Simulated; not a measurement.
Single-point calculation of C3H7GaO

System: C3H7GaO.
Method: RKS PBE0-DH/cc-pVDZ.

Some settings of this run were made unusual or wrong on purpose. The geometry was changed on purpose from one at this level: PBE0-D4/def2-TZVP. Figures and captions count atoms from 1; the log counts them from 0 in places.

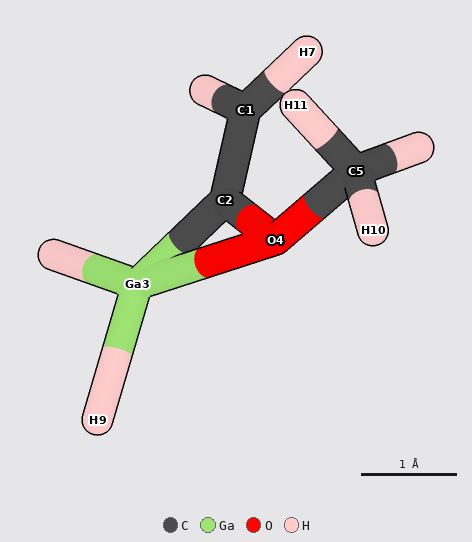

**Figure 1.** The input geometry (stick view, seen at a tilt; atoms are numbered from 1 in the order of the input). Sticks mark near contacts.

Input
```yaml
crystal:
  periodic: [false, false, false]
  atoms:
    - {symbol: C, position_ang: [-0.356846, 0.932912, -0.163732]}
    - {symbol: C, position_ang: [-0.059124, 0.080171, 0.351995]}
    - {symbol: Ga, position_ang: [-0.135260, -0.051237, 1.767476]}
    - {symbol: O, position_ang: [0.355637, -0.855477, -0.218805]}
    - {symbol: C, position_ang: [0.375370, -0.785121, -1.447351]}
    - {symbol: H, position_ang: [-0.635881, 1.537483, 0.323932]}
    - {symbol: H, position_ang: [-0.395768, 1.065568, -1.099971]}
    - {symbol: H, position_ang: [-0.552213, 1.026296, 2.746360]}
    - {symbol: H, position_ang: [0.205015, -1.208964, 2.693577]}
    - {symbol: H, position_ang: [0.679830, -1.617911, -1.494617]}
    - {symbol: H, position_ang: [1.022547, -0.063109, -1.469364]}
    - {symbol: H, position_ang: [-0.362970, -0.644242, -1.844073]}
basis:
  gaussian: {orbitals: cc-pVDZ}
hamiltonian: {xc: {name: PBE0-DH}}
output: {forces: true}
```

Hardware: 4 threads of Arm Neoverse V2, 23 GiB of memory available, shared host.

Command:
```bash
dft run in.yaml --threads 4 --pin off --events-out ev --progress --plain --max-ram 10444MiB
```

Output
```
Functional definition: PBE0-DH
  name "PBE0-DH"
  cite "Brémond & Adamo, J. Chem. Phys. 135, 024106 (2011) doi:10.1063/1.3604569"
  cite "Perdew, Burke & Ernzerhof, Phys. Rev. Lett. 77, 3865 (1996) doi:10.1103/PhysRevLett.77.3865"
  parameter a = 1/2
  parameter c = 1/8
  exchange = (1 - a)*pbe_x + a*exact_x
  correlation = (1 - c)*pbe_c + c*(mp2_os + mp2_ss)
1145 factors; integrals over basis functions are off by at most 7.1e-4 eV
mean field evaluation 1: about -57599.3936 eV, gradient 5.7e1 eV
mean field evaluation 2: about -57600.3242 eV, gradient 5.6e1 eV
mean field evaluation 4: about -57607.1428 eV, gradient 4.2e0 eV
mean field evaluation 8: about -57607.1997 eV, gradient 3.0e-1 eV
mean field evaluation 16: about -57607.1999 eV, gradient 6.1e-5 eV
mean field -57607.19988483 eV, -2117.0255482050 hartree, gradient 3.6e-6 eV, S^2 0.000000; 0 other end points of the search recorded, 0 dependent functions left out
13 core orbitals not correlated: weight in the atoms' cores, before any rotation towards them, 1.000 or more for the frozen orbitals, at most 0.000 for the correlated occupied ones
reference -57607.19990541 eV, -2117.0255489612 hartree; 19, 19 occupied and 86, 86 virtual orbitals, 1145 factors
second order -22.15414523 eV of doubles, -0.00000000 eV of singles
the calculation of the forces begins
Total energy: -57609.96917356 eV, -2117.1273176888 hartree
Atom 0 at    -0.356846     0.932912    -0.163732 Å, force    -7.001798    22.544770   -24.864847 eV/Å
Atom 1 at    -0.059124     0.080171     0.351995 Å, force     9.677943   -22.370522    -0.762603 eV/Å
Atom 2 at    -0.135260    -0.051237     1.767476 Å, force    -1.453790    -2.884898    31.177439 eV/Å
Atom 3 at     0.355637    -0.855477    -0.218805 Å, force     2.916593   -14.043766     5.773637 eV/Å
Atom 4 at     0.375370    -0.785121    -1.447351 Å, force     9.422871     2.987105     0.871385 eV/Å
Atom 5 at    -0.635881     1.537483     0.323932 Å, force    -7.373440    16.719202    11.118520 eV/Å
Atom 6 at    -0.395768     1.065568    -1.099971 Å, force    -0.411847     1.439044    -7.499012 eV/Å
Atom 7 at    -0.552213     1.026296     2.746360 Å, force    -0.467416     1.093458     0.520679 eV/Å
Atom 8 at     0.205015    -1.208964     2.693577 Å, force     0.258805    -1.022492     0.334961 eV/Å
Atom 9 at     0.679830    -1.617911    -1.494617 Å, force     5.284147   -12.297589    -4.562915 eV/Å
Atom 10 at     1.022547    -0.063109    -1.469364 Å, force     4.735258     4.673507    -3.593788 eV/Å
Atom 11 at    -0.362970    -0.644242    -1.844073 Å, force   -15.587327     3.162180    -8.513455 eV/Å
Dipole moment:    -0.023387     0.031071    -0.685599 e Å
```

What the run reported

```tsv
quantity	value
outcome	converged
total energy	−57609.9692 eV
mean-field energy	−57607.1999 eV
SCF solution under orbital rotations	stable
largest force (length of the vector)	34.286 eV/Å
dipole moment	3.30 D
wall time	4.7 s (CPU time 18 s)
peak memory	0.5 GiB
```

Diagnosis

The input was spoiled on purpose: squeeze. The program still converged; that alone doesn't make its numbers results for the intended system.
